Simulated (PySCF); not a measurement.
# G0W0 calculation of MgSe

The run: G0W0 calculation of MgSe (Fm-3m, 2 atoms in the cell). Method and program: Kohn-Sham DFT of a periodic cell in Gaussian orbitals, PBE, DZVP-MOLOPT-HYB/GTH-HYB (UZH), G0W0, no spin polarisation (PySCF 2.14.0).

The structure derives from an entry of the Crystallography Open Database.

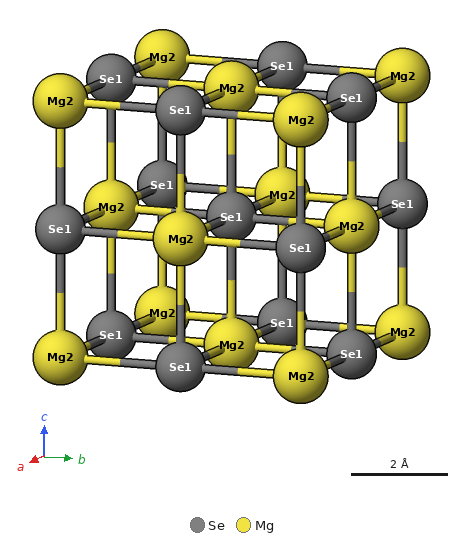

*The input geometry (ball-and-stick view of the cell 4 times as large as that of the calculation, set on its symmetry axes, seen slightly off an axis; atoms are numbered from 1 in the order of the input).*

Near neighbours in the crystal (not all of them lie inside the picture): Se has 6 Mg at 2.73 Å; Mg has 6 Se at 2.73 Å.

Input:
```python
import json
import numpy as np
from pyscf.pbc import gto, scf, dft, df

cell = gto.Cell()
cell.basis = {'Mg': 'DZVP-MOLOPT-HYB-GTH-q10', 'Se': 'DZVP-MOLOPT-HYB-GTH-q6'}
cell.pseudo = {'Mg': 'GTH-HYB-q10', 'Se': 'GTH-HYB-q6'}
cell.fromfile('MgSe.cif')
cell.ke_cutoff = 400  # hartree
cell.exp_to_discard = 0.02
cell.precision = 1e-08
cell.max_memory = 5040  # MB
cell.verbose = 4
cell.build()

res = {}
kpts = cell.make_kpts([2, 2, 2])
mf = dft.KRKS(cell, kpts, xc='pbe')
mf = mf.density_fit()
mf.with_df._cderi_to_save = 'cderi.h5'
mf.with_df.build(j_only=False)
mf.conv_tol = 1e-08
mf.max_cycle = 60

mf.kernel()
res.update(converged=bool(mf.converged), e_tot=mf.e_tot, nelec=cell.nelectron, nao=cell.nao, mesh=list(map(int, cell.mesh)), a=cell.lattice_vectors().tolist(), coords=cell.atom_coords().tolist(),
           mo_energy=[np.real(x).tolist() for x in mf.mo_energy], mo_occ=[np.real(x).tolist() for x in mf.mo_occ])
import h5py
print('fit functions by k pair:', sorted({v['0'].shape[0] for v in h5py.File(mf.with_df._cderi)['j3c'].values()}))
res.update(kpts=cell.get_scaled_kpts(kpts).tolist())
res['parts'] = {k: float(np.real(v)) for k, v in mf.scf_summary.items() if np.isscalar(v)}
json.dump(res, open('results.json', 'w'))
if not mf.converged:
    raise SystemExit('SCF not converged')

print('levels (eV)')
for i, kp in enumerate(res['kpts'][:40]):
    print('k %7.4f %7.4f %7.4f  ' % tuple(kp), ' '.join('%.3f' % (x * 27.211386) for x in res['mo_energy'][i][:13]))

# Mulliken populations
dm, s = np.asarray(mf.make_rdm1()), np.asarray(mf.get_ovlp())
sites = cell.aoslice_by_atom()[:, 2:]
tot = np.einsum('kij,kji->i', dm, s).real / len(kpts)
res['mulliken'] = [cell.atom_charge(i) - tot[a0:a1].sum() for i, (a0, a1) in enumerate(sites)]
print('Mulliken charges', np.round(res['mulliken'], 5))

from pyscf.pbc.gw.krgw_ac import KRGWAC
gw = KRGWAC(mf)
gw.fc = True
orbs = list(range(5, 11))
gw.kernel(orbs=orbs)
res['orbs'] = orbs
res['qp'] = np.asarray(gw.mo_energy).real.tolist()
res['done'] = True
json.dump(res, open('results.json', 'w'))
```

File MgSe.cif:
```
data_MgSe
_cell_length_a 3.85443906
_cell_length_b 3.85443906
_cell_length_c 3.85443906
_cell_angle_alpha 60.00000000
_cell_angle_beta 60.00000000
_cell_angle_gamma 60.00000000
_space_group_name_H-M_alt 'P1'
_space_group_name_Hall 'P 1'
_space_group_IT_number 1
loop_
_space_group_symop_operation_xyz
'x,y,z'
loop_
_atom_site_label
_atom_site_type_symbol
_atom_site_symmetry_multiplicity
_atom_site_Wyckoff_symbol
_atom_site_fract_x
_atom_site_fract_y
_atom_site_fract_z
_atom_site_occupancy
Se1 Se 1 a 0.5000000000 0.5000000000 0.5000000000 1
Mg1 Mg 1 a 0.0000000000 0.0000000000 0.0000000000 1
```

Machine: 4 threads of Arm Neoverse V2, 24 GiB of memory available, shared host.

Launched with:
```bash
OMP_NUM_THREADS=4 python -u run.py > log
```

Output:
```
Discarded 0 diffused primitive functions, 0 contracted functions

******** <class 'pyscf.pbc.df.df.GDF'> ********
auxbasis = None
exp_to_discard = 0.02
len(kpts) = 8
ETB for Se: l = 0, exps = 0.19563948588364 * 2^n , n = 0..3
ETB for Se: l = 1, exps = 0.19563948588364 * 2^n , n = 0..3
ETB for Se: l = 2, exps = 0.19563948588364 * 2^n , n = 0..3
ETB for Se: l = 3, exps = 0.19563948588364 * 2^n , n = 0..3
ETB for Se: l = 4, exps = 0.19563948588364 * 2^n , n = 0..3
ETB for Mg: l = 0, exps = 0.11154947847634 * 2^n , n = 0..9
ETB for Mg: l = 1, exps = 0.11154947847634 * 2^n , n = 0..9
ETB for Mg: l = 2, exps = 0.11154947847634 * 2^n , n = 0..9

WARN: Even tempered Gaussians are generated as DF auxbasis for  Se Mg

Drop 0 primitive fitting functions
make aux basis, num shells = 50, num cGTOs = 190
auxcell.rcut 18.292546477045157

******** <class 'pyscf.pbc.df.rsdf_builder._RSGDFBuilder'> ********
mesh = [9 9 9] (729 PWs)
ke_cutoff = 5.952914188476453
omega = 0.3001352064493907
exclude_d_aux = True
exclude_dd_block = True
j2c_eig_always = False
has_long_range = True

******** <class 'pyscf.pbc.dft.krks.KRKS'> ********
method = KRKS
initial guess = minao
damping factor = 0
level_shift factor = 0
DIIS = <class 'pyscf.scf.diis.CDIIS'>
diis_start_cycle = 1
diis_space = 8
diis_damp = 0
SCF conv_tol = 1e-08
SCF conv_tol_grad = None
SCF max_cycles = 60
direct_scf = True
direct_scf_tol = 1e-13

******** PBC SCF flags ********
N kpts = 8
Exchange divergence treatment (exxdiv) = ewald
    madelung (= occupied orbital energy shift) = 0.2225467370671692
    Total energy shift due to Ewald probe charge = -1/2 * Nelec*madelung = -1.78037389654
DF object = <pyscf.pbc.df.df.GDF object>
XC functionals = pbe
small_rho_cutoff = 0
radial grids:
    Treutler-Ahlrichs [JCP 102, 346 (1995); DOI:10.1063/1.469408] (M4) radial grids

becke partition: Becke, JCP 88, 2547 (1988); DOI:10.1063/1.454033
pruning grids: <function nwchem_prune>
grids dens level: 3
symmetrized grids: False
atomic radii adjust function: <function treutler_atomic_radii_adjust>
Set gradient conv threshold to 0.0001

******** <class 'pyscf.pbc.df.rsdf_builder._RSNucBuilder'> ********
mesh = [13 13 13] (2197 PWs)
ke_cutoff = 13.39405692407202
omega = 0.462001375967703
exclude_d_aux = False
exclude_dd_block = True
j2c_eig_always = False
has_long_range = True
tot grids = 39948
cell vol = 273.253136  sum(weights) = 273.201342
nelec by numeric integration = 15.999562110006135
init E= -71.5893420687227
  HOMO = 0.291661142769  LUMO = 0.302604327059  gap/eV = 0.29778
nelec by numeric integration = 15.99977030853396
cycle= 1 E= -72.6287399633445  delta_E= -1.04  |g|= 2.35  |ddm|= 14.2
  HOMO = 0.140939840653  LUMO = 0.306251697681  gap/eV = 4.49836
nelec by numeric integration = 15.999829786981758
cycle= 2 E= -72.7453654027716  delta_E= -0.117  |g|= 1.71  |ddm|= 12.2
  HOMO = 0.245080766796  LUMO = 0.300201762918  gap/eV = 1.49992
nelec by numeric integration = 15.999781346303562
cycle= 3 E= -72.8615742280427  delta_E= -0.116  |g|= 0.103  |ddm|= 3.64
  HOMO = 0.244920416871  LUMO = 0.294564293347  gap/eV = 1.35088
nelec by numeric integration = 15.999781105691934
cycle= 4 E= -72.8619030371295  delta_E= -0.000329  |g|= 0.0149  |ddm|= 0.194
  HOMO = 0.246137998596  LUMO = 0.294548180146  gap/eV = 1.31731
nelec by numeric integration = 15.99978047183788
cycle= 5 E= -72.8619148176618  delta_E= -1.18e-05  |g|= 0.00149  |ddm|= 0.0467
  HOMO = 0.246051663282  LUMO = 0.294581367026  gap/eV = 1.32056
nelec by numeric integration = 15.999780537772658
cycle= 6 E= -72.8619149403323  delta_E= -1.23e-07  |g|= 9.92e-06  |ddm|= 0.00405
  HOMO = 0.246052330528  LUMO = 0.294581273637  gap/eV = 1.32054
nelec by numeric integration = 15.999780537604916
cycle= 7 E= -72.8619149403375  delta_E= -5.16e-12  |g|= 2.56e-08  |ddm|= 2.98e-05
  HOMO = 0.246052334482  LUMO = 0.294581275487  gap/eV = 1.32054
```

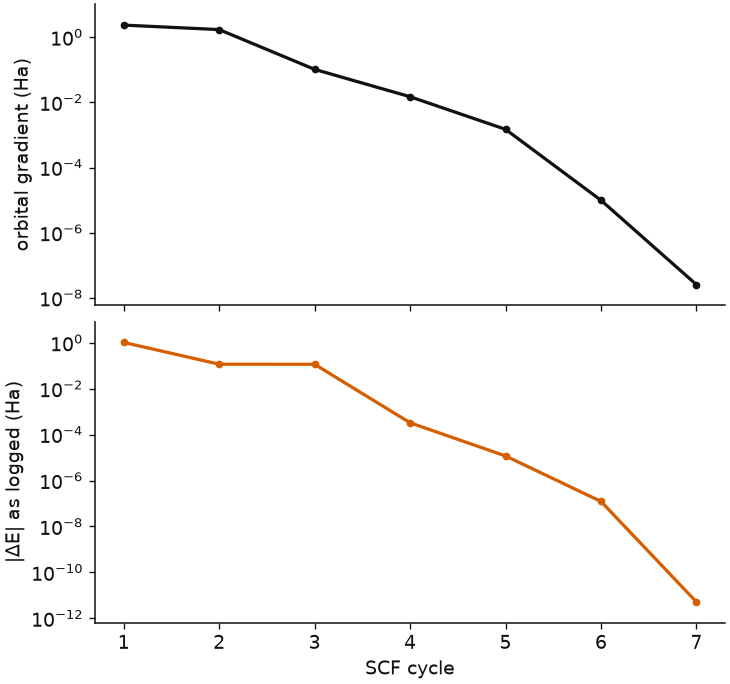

*Convergence of the self-consistent field: orbital gradient and size of the energy change against the SCF cycle.*

The residual falls at every step.

```
nelec by numeric integration = 15.999780537605279
Extra cycle  E= -72.8619149403374  delta_E= 2.84e-14  |g|= 1.08e-08  |ddm|= 9.39e-08
converged SCF energy = -72.8619149403374
fit functions by k pair: [190]
levels (eV)
k  0.0000  0.0000  0.0000   -69.625 -36.658 -36.658 -36.658 -6.200 6.695 6.695 6.695 9.020 17.867 17.867 17.867 19.170
k  0.0000  0.0000  0.5000   -69.624 -36.662 -36.659 -36.659 -4.973 1.523 6.199 6.199 10.570 12.562 12.562 15.722 23.340
k  0.0000  0.5000  0.0000   -69.624 -36.662 -36.659 -36.659 -4.973 1.523 6.199 6.199 10.570 12.562 12.563 15.722 23.341
k  0.0000  0.5000  0.5000   -69.624 -36.661 -36.660 -36.660 -4.561 2.225 4.802 4.802 8.016 15.941 18.916 19.006 19.006
k  0.5000  0.0000 -0.0000   -69.624 -36.662 -36.659 -36.659 -4.973 1.523 6.199 6.199 10.570 12.562 12.562 15.722 23.341
k  0.5000  0.0000  0.5000   -69.624 -36.661 -36.660 -36.660 -4.561 2.225 4.802 4.802 8.016 15.941 18.916 19.006 19.006
k  0.5000  0.5000 -0.0000   -69.624 -36.661 -36.660 -36.660 -4.561 2.225 4.802 4.802 8.016 15.941 18.916 19.006 19.006
k  0.5000  0.5000  0.5000   -69.624 -36.662 -36.659 -36.659 -4.973 1.523 6.199 6.199 10.569 12.562 12.563 15.722 23.341
Mulliken charges [-0.90203  0.90203]

******** <class 'pyscf.pbc.gw.krgw_ac.KRGWAC'> ********
method = KRGWAC
GW nocc = 8, nvir = 14, nkpts = 8
orbital list = [5, 6, 7, 8, 9, 10]
off-diagonal self-energy = False
GW density matrix = False
density-fitting for exchange = False
outcore for self-energy= False
finite size corrections = True
grids for finite size corrections = False
broadening parameter = 5.000e-03
number of grids = 100
analytic continuation method = pade
imaginary frequency cutoff = 5.0
Pade points = 18
Pade step ratio = 0.667
use perturbative linearized QP eqn = False
QPE max iter = 100
QPE tolerance = 1.0e-06

WARN: GW QP energies may not be sorted from min to max
```

Results in brief:

- outcome: converged
- space group (tolerance 0.01 Å): Fm-3m (225)
- electrons treated: 16
- free energy: −1982.6737 eV
- total energy: −1982.6737 eV
- quasiparticle gap: 2.59 eV
- Fermi energy of the self-consistent step: 6.695 eV
- gap on the k-point mesh: 1.32 eV
- wall time: 62 s (CPU time 2.6 min)
- peak memory: 0.63 GiB

Notes on the run: Even tempered Gaussians are generated as DF auxbasis for  Se Mg; GW QP energies may not be sorted from min to max. Points of doubt noted for this run: coarse mesh; small mesh and basis. The k-point mesh is coarse for a cell of this size, so the results may not be converged.
